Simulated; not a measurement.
Run report: Si, phonon calculation (part 1 of 2)

The run: phonon calculation of Si (P6₃/mmc, 2 atoms in the cell). Method and program: DFT, PBEsol, PAW with the program's default frozen-core files, scalar-relativistic; harmonic phonons by finite displacements, no spin polarisation.

The structure derives from an entry of the Crystallography Open Database. It belongs to a series of runs on one base structure; here: volume scaled by 1.015, PAW files. Figures and captions count atoms from 1; the log counts them from 0 in places.

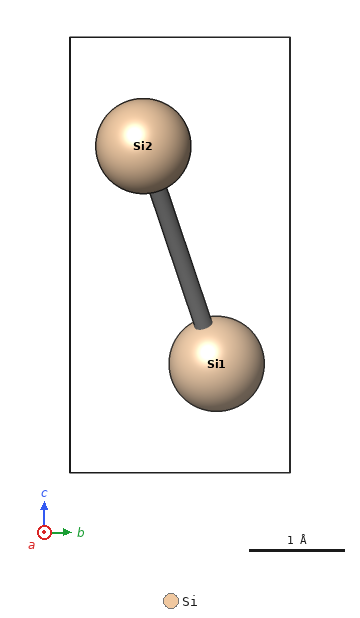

Fig. 1: The structure as given in the input (ball-and-stick view of the cell of the calculation, along the a axis; atoms are numbered from 1 in the order of the input). An atom can appear more than once, as a periodic image. Near neighbours in the periodic cell (some may lie outside the picture): Si has 12 Si at 2.67 to 2.76 Å.

## The input
```yaml
crystal:
  lattice:
    - [2.6730723572, 0.0, 0.0]
    - [-1.3365361786, 2.31494856749, 0.0]
    - [0.0, 0.0, 4.58348980251]
  atoms:
    - { symbol: Si, position: [0.333333333333, 0.666666666667, 0.25] }
    - { symbol: Si, position: [0.666666666667, 0.333333333333, 0.75] }
kpoints:
  mp_grid: { grid: [16, 16, 8] }
scf:
  occupations: { method: fermi_dirac, width: 0.08 }
hamiltonian:
  xc: pbesol
  pseudopotentials: { kind: paw }
phonons:
  qmesh: [2, 2, 2]
  qpath:
    path:
      - [0.0, 0.0, 0.0]
      - [0.5, 0.0, 0.0]
      - [0.3333333333, 0.3333333333, 0.0]
      - [0.0, 0.0, 0.0]
      - [0.0, 0.0, 0.5]
      - [0.5, 0.0, 0.5]
      - [0.3333333333, 0.3333333333, 0.5]
      - [0.0, 0.0, 0.5]
      - [0.5, 0.0, 0.5]
    npoints: 6
  temperatures: { t_min: 0, t_max: 1000, t_step: 100 }
```

Hardware: 1 thread of Arm Neoverse V1, 24 GiB of memory available, shared host.

Launched with:
```bash
dft run input.yaml --threads 1 --pin off --max-ram 3072MiB --backend cpu --events-out ev --progress --plain --runs-dir out
```

## What the program printed
```
Engine: dft, aarch64-unknown-linux-gnu
Pseudopotentials: kind: paw
Pseudopotential: Si, paw, valence charge 4, recommended cutoff 420 eV (normal), Si.paw
Functional definition: PBEsol
  exchange = pbesol_x
  correlation = pbesol_c
Crystal: 4 atoms, lattice volume = 56.725 Å³
Basis set: ecut = 420 eV, 1105 PW (Γ), FFT grids on a1, a1+a2, a3, exchange–correlation on 36×64×64 points (8 copies of the dense FFT grid, shifted against one another)
Bands: 16, of which v1, the nominal top of the filled ones, is band 8 counted from 1 (7 counted from 0)
Symmetry: 16 space group operations
k-points: 205 of 1024
Non-local potential: Si, projectors of the file, l = 0: 2, l = 1: 2, l = 2: 2
PAW form: soft (Blöchl's): semilocal exchange-correlation on the pseudo side does not see the compensation charge
PAW frozen core: Si, regenerated for the run's functional, and the local potential with it (the file was generated under x = pbe(κ = 0.804, μ = 0.2195149727645171), c = pbe(β = 0.06672455060314922))
PAW one-centre angular grid: Si, 110 points (default); XC on 64 Gauss nodes
Initial density: handed on by an earlier stage of this run
Initial wavefunctions: those handed on with the density
Functional: x = pbesol(κ = 0.804, μ = 0.12345679012345678), c = pbesol(β = 0.046)
SCF iter   1: F=—  HF=-2484.499015 eV  |F-HF|=—  |Δ(HF+E_count)|=         —  Δρ=3.48e-8  dr2=5.96e-13  ethr=3.91e-12  ⟨swp⟩=5.1  Hψ=15521  notcnv=0  defer=14
preconditioner: auto → none  [metal: Δε(μ)=0.034 eV  Ē_g=10.078 eV  σ=0.080 eV  W_gap=0.10  n_scr=8 (ndim 8)  ℏωp=19.7 eV  f_vac=0.000  D(μ)=1.55/eV (n_scr^D=8)]
SCF iter   2: F=-2484.499015 eV  HF=-2484.499015 eV  |F-HF|=4.55e-13  |Δ(HF+E_count)|=  9.09e-13  Δρ=1.49e-8  dr2=9.85e-14  ethr=1.00e-12  ⟨swp⟩=2.3  Hψ=6128  notcnv=0
SCF 1 converged in 2 iterations: F = -2484.499015 eV  dr2 = 9.85e-14
  greatest PAW one-centre occupation: 0.675 electrons in one spin orbital (limit 2), on the Si atom at site 3 (counted from 0), in its partial waves of l = 0
Symmetry: 2 space group operations
k-points: 330 of 1024 (time reversal used)
iter 1 solved again at ethr=1.65e-8 eV; its pass at ethr=3.10e-3 eV (dr2=2.65e-6 eV) is discarded
SCF iter   1: F=—  HF=-2484.498974 eV  |F-HF|=—  |Δ(HF+E_count)|=         —  Δρ=7.52e-5  dr2=2.20e-6  ethr=1.65e-8  ⟨swp⟩=2.1  Hψ=32175  notcnv=0  defer=77
preconditioner: auto → none  [metal: Δε(μ)=0.033 eV  Ē_g=10.078 eV  σ=0.080 eV  W_gap=0.10  n_scr=8 (ndim 8)  ℏωp=19.7 eV  f_vac=0.000  D(μ)=1.55/eV (n_scr^D=8)]
SCF iter   2: F=—  HF=-2484.499016 eV  |F-HF|=—  |Δ(HF+E_count)|=   4.25e-5  Δρ=3.45e-5  dr2=4.15e-7  ethr=1.38e-8  ⟨swp⟩=1.0  Hψ=4748  notcnv=0  defer=77
SCF iter   3: F=—  HF=-2484.499016 eV  |F-HF|=—  |Δ(HF+E_count)|=   3.03e-8  Δρ=2.90e-6  dr2=3.58e-9  ethr=2.59e-9  ⟨swp⟩=1.0  Hψ=4741  notcnv=0  defer=77
SCF iter   4: F=—  HF=-2484.499016 eV  |F-HF|=—  |Δ(HF+E_count)|=  9.79e-10  Δρ=3.75e-7  dr2=4.21e-11  ethr=2.24e-11  ⟨swp⟩=2.4  Hψ=7314  notcnv=0  defer=77
iter 5 did not close the SCF: its close was put off for the readings that it lacked (scf_convergence_deferred on its scf_iter line)
SCF iter   5: F=-2484.499016 eV  HF=-2484.499016 eV  |F-HF|=0.00e0  |Δ(HF+E_count)|=  4.55e-13  Δρ=5.50e-8  dr2=7.48e-13  ethr=1.00e-12  ⟨swp⟩=1.0  Hψ=4786  notcnv=0  defer=77
SCF iter   6: F=-2484.499016 eV  HF=-2484.499016 eV  |F-HF|=4.55e-13  |Δ(HF+E_count)|=  9.09e-13  Δρ=1.47e-8  dr2=3.27e-13  ethr=1.00e-12  ⟨swp⟩=3.3  Hψ=16928  notcnv=0
SCF 2 converged in 6 iterations: F = -2484.499016 eV  dr2 = 3.27e-13
k-points: 298 of 1024 (time reversal used)
iter 1 solved again at ethr=6.34e-8 eV; its pass at ethr=3.10e-3 eV (dr2=1.02e-5 eV) is discarded
SCF iter   1: F=—  HF=-2484.498966 eV  |F-HF|=—  |Δ(HF+E_count)|=         —  Δρ=8.84e-5  dr2=1.21e-5  ethr=6.34e-8  ⟨swp⟩=2.3  Hψ=28500  notcnv=0  defer=111
preconditioner: auto → none  [metal: Δε(μ)=0.029 eV  Ē_g=10.078 eV  σ=0.080 eV  W_gap=0.09  n_scr=8 (ndim 8)  ℏωp=19.7 eV  f_vac=0.000  D(μ)=1.55/eV (n_scr^D=8)]
SCF iter   2: F=—  HF=-2484.499007 eV  |F-HF|=—  |Δ(HF+E_count)|=   4.10e-5  Δρ=4.37e-5  dr2=2.71e-6  ethr=6.34e-8  ⟨swp⟩=2.0  Hψ=6053  notcnv=0  defer=111
SCF iter   3: F=—  HF=-2484.499006 eV  |F-HF|=—  |Δ(HF+E_count)|=   1.20e-6  Δρ=1.98e-5  dr2=1.58e-7  ethr=1.70e-8  ⟨swp⟩=2.2  Hψ=5785  notcnv=0  defer=111
SCF iter   4: F=—  HF=-2484.499006 eV  |F-HF|=—  |Δ(HF+E_count)|=   3.84e-7  Δρ=6.31e-6  dr2=2.89e-8  ethr=9.89e-10  ⟨swp⟩=2.1  Hψ=6002  notcnv=0  defer=111
SCF iter   5: F=—  HF=-2484.499006 eV  |F-HF|=—  |Δ(HF+E_count)|=   5.76e-9  Δρ=1.24e-6  dr2=1.08e-9  ethr=1.81e-10  ⟨swp⟩=2.3  Hψ=5915  notcnv=0  defer=111
SCF iter   6: F=—  HF=-2484.499006 eV  |F-HF|=—  |Δ(HF+E_count)|=  1.67e-10  Δρ=4.03e-7  dr2=7.23e-11  ethr=6.73e-12  ⟨swp⟩=2.3  Hψ=5981  notcnv=0  defer=111
SCF iter   7: F=-2484.499006 eV  HF=-2484.499006 eV  |F-HF|=4.55e-13  |Δ(HF+E_count)|=  9.09e-12  Δρ=1.09e-7  dr2=4.47e-12  ethr=1.00e-12  ⟨swp⟩=4.1  Hψ=17439  notcnv=0
SCF 3 converged in 7 iterations: F = -2484.499006 eV  dr2 = 4.47e-12
  greatest PAW one-centre occupation: 0.675 electrons in one spin orbital (limit 2), on the Si atom at site 1 (counted from 0), in its partial waves of l = 0
iter 1 solved again at ethr=6.20e-12 eV; its pass at ethr=3.10e-3 eV (dr2=9.93e-10 eV) is discarded
SCF iter   1: F=—  HF=-2484.498963 eV  |F-HF|=—  |Δ(HF+E_count)|=         —  Δρ=2.02e-6  dr2=1.25e-9  ethr=6.20e-12  ⟨swp⟩=2.1  Hψ=29003  notcnv=0  defer=27
preconditioner: auto → none  [metal: Δε(μ)=0.030 eV  Ē_g=10.078 eV  σ=0.080 eV  W_gap=0.09  n_scr=8 (ndim 8)  ℏωp=19.7 eV  f_vac=0.000  D(μ)=1.55/eV (n_scr^D=8)]
SCF iter   2: F=—  HF=-2484.499006 eV  |F-HF|=—  |Δ(HF+E_count)|=   4.32e-5  Δρ=1.05e-6  dr2=3.51e-10  ethr=6.20e-12  ⟨swp⟩=3.2  Hψ=9216  notcnv=0  defer=27
SCF iter   3: F=—  HF=-2484.499006 eV  |F-HF|=—  |Δ(HF+E_count)|=  1.55e-11  Δρ=6.72e-7  dr2=1.32e-10  ethr=2.19e-12  ⟨swp⟩=1.0  Hψ=4296  notcnv=0  defer=27
SCF iter   4: F=—  HF=-2484.499006 eV  |F-HF|=—  |Δ(HF+E_count)|=  2.73e-12  Δρ=9.92e-8  dr2=1.20e-11  ethr=1.00e-12  ⟨swp⟩=2.0  Hψ=6684  notcnv=0  defer=27
iter 5 did not close the SCF: its close was put off for the readings that it lacked (scf_convergence_deferred on its scf_iter line)
SCF iter   5: F=-2484.499006 eV  HF=-2484.499006 eV  |F-HF|=9.09e-13  |Δ(HF+E_count)|=  2.27e-12  Δρ=8.13e-8  dr2=2.62e-12  ethr=1.00e-12  ⟨swp⟩=1.0  Hψ=4296  notcnv=0  defer=27
iter 6 did not close the SCF: its close was put off for the readings that it lacked (scf_convergence_deferred on its scf_iter line)
SCF iter   6: F=-2484.499006 eV  HF=-2484.499006 eV  |F-HF|=9.09e-13  |Δ(HF+E_count)|=  4.55e-13  Δρ=2.33e-8  dr2=1.99e-13  ethr=1.00e-12  ⟨swp⟩=1.0  Hψ=4296  notcnv=0  defer=27
iter 7 did not close the SCF: its close was put off for the readings that it lacked (scf_convergence_deferred on its scf_iter line)
SCF iter   7: F=-2484.499006 eV  HF=-2484.499006 eV  |F-HF|=4.55e-13  |Δ(HF+E_count)|=    0.00e0  Δρ=1.47e-8  dr2=7.06e-14  ethr=1.00e-12  ⟨swp⟩=1.0  Hψ=4296  notcnv=0  defer=27
iter 8 did not close the SCF: its close was put off for the readings that it lacked (scf_convergence_deferred on its scf_iter line)
SCF iter   8: F=-2484.499006 eV  HF=-2484.499006 eV  |F-HF|=0.00e0  |Δ(HF+E_count)|=  9.09e-13  Δρ=6.92e-9  dr2=1.25e-14  ethr=1.00e-12  ⟨swp⟩=1.0  Hψ=4296  notcnv=0  defer=27
SCF iter   9: F=-2484.499006 eV  HF=-2484.499006 eV  |F-HF|=4.55e-13  |Δ(HF+E_count)|=  4.55e-13  Δρ=2.70e-10  dr2=8.53e-17  ethr=1.00e-12  ⟨swp⟩=2.0  Hψ=12641  notcnv=0
SCF 4 converged in 9 iterations: F = -2484.499006 eV  dr2 = 8.53e-17
Basis set: ecut = 420 eV, 1097 PW (Γ), FFT grids on a1, a2, a1+2a2+a3, exchange–correlation on 36×72×64 points (8 copies of the dense FFT grid, shifted against one another)
k-points: 187 of 1024
SCF iter   1: F=—  HF=-2484.499015 eV  |F-HF|=—  |Δ(HF+E_count)|=         —  Δρ=3.48e-8  dr2=5.96e-13  ethr=3.91e-12  ⟨swp⟩=5.2  Hψ=14256  notcnv=0  defer=16
preconditioner: auto → none  [metal: Δε(μ)=0.034 eV  Ē_g=10.101 eV  σ=0.080 eV  W_gap=0.10  n_scr=6 (ndim 8)  ℏωp=19.7 eV  f_vac=0.000  D(μ)=1.55/eV (n_scr^D=6)]
SCF iter   2: F=-2484.499015 eV  HF=-2484.499015 eV  |F-HF|=9.09e-13  |Δ(HF+E_count)|=    0.00e0  Δρ=1.49e-8  dr2=9.86e-14  ethr=1.00e-12  ⟨swp⟩=2.0  Hψ=5272  notcnv=0
SCF 5 converged in 2 iterations: F = -2484.499015 eV  dr2 = 9.86e-14
Symmetry: 1 space group operations
k-points: 516 of 1024 (time reversal used)
iter 1 solved again at ethr=4.50e-8 eV; its pass at ethr=3.10e-3 eV (dr2=7.20e-6 eV) is discarded
SCF iter   1: F=—  HF=-2484.499009 eV  |F-HF|=—  |Δ(HF+E_count)|=         —  Δρ=8.35e-5  dr2=8.27e-6  ethr=4.50e-8  ⟨swp⟩=2.3  Hψ=49889  notcnv=0  defer=126
preconditioner: auto → none  [metal: Δε(μ)=0.030 eV  Ē_g=10.101 eV  σ=0.080 eV  W_gap=0.09  n_scr=6 (ndim 8)  ℏωp=19.7 eV  f_vac=0.000  D(μ)=1.55/eV (n_scr^D=6)]
SCF iter   2: F=—  HF=-2484.499010 eV  |F-HF|=—  |Δ(HF+E_count)|=   1.60e-6  Δρ=4.16e-5  dr2=1.98e-6  ethr=4.50e-8  ⟨swp⟩=2.0  Hψ=10707  notcnv=0  defer=126
SCF iter   3: F=—  HF=-2484.499010 eV  |F-HF|=—  |Δ(HF+E_count)|=   5.89e-7  Δρ=2.11e-5  dr2=1.74e-7  ethr=1.24e-8  ⟨swp⟩=2.4  Hψ=10255  notcnv=0  defer=126
SCF iter   4: F=—  HF=-2484.499010 eV  |F-HF|=—  |Δ(HF+E_count)|=   1.60e-8  Δρ=6.07e-6  dr2=4.54e-8  ethr=1.09e-9  ⟨swp⟩=2.3  Hψ=10377  notcnv=0  defer=126
SCF iter   5: F=—  HF=-2484.499010 eV  |F-HF|=—  |Δ(HF+E_count)|=   1.16e-8  Δρ=1.11e-6  dr2=4.45e-10  ethr=2.84e-10  ⟨swp⟩=2.5  Hψ=10473  notcnv=0  defer=126
SCF iter   6: F=—  HF=-2484.499010 eV  |F-HF|=—  |Δ(HF+E_count)|=  3.41e-11  Δρ=1.97e-7  dr2=1.42e-11  ethr=2.78e-12  ⟨swp⟩=1.5  Hψ=8586  notcnv=0  defer=126
SCF iter   7: F=-2484.499010 eV  HF=-2484.499010 eV  |F-HF|=9.09e-13  |Δ(HF+E_count)|=  9.09e-13  Δρ=2.80e-8  dr2=2.08e-13  ethr=1.00e-12  ⟨swp⟩=5.0  Hψ=25657  notcnv=0
SCF 6 converged in 7 iterations: F = -2484.499010 eV  dr2 = 2.08e-13
iter 1 solved again at ethr=3.35e-12 eV; its pass at ethr=3.10e-3 eV (dr2=5.36e-10 eV) is discarded
```
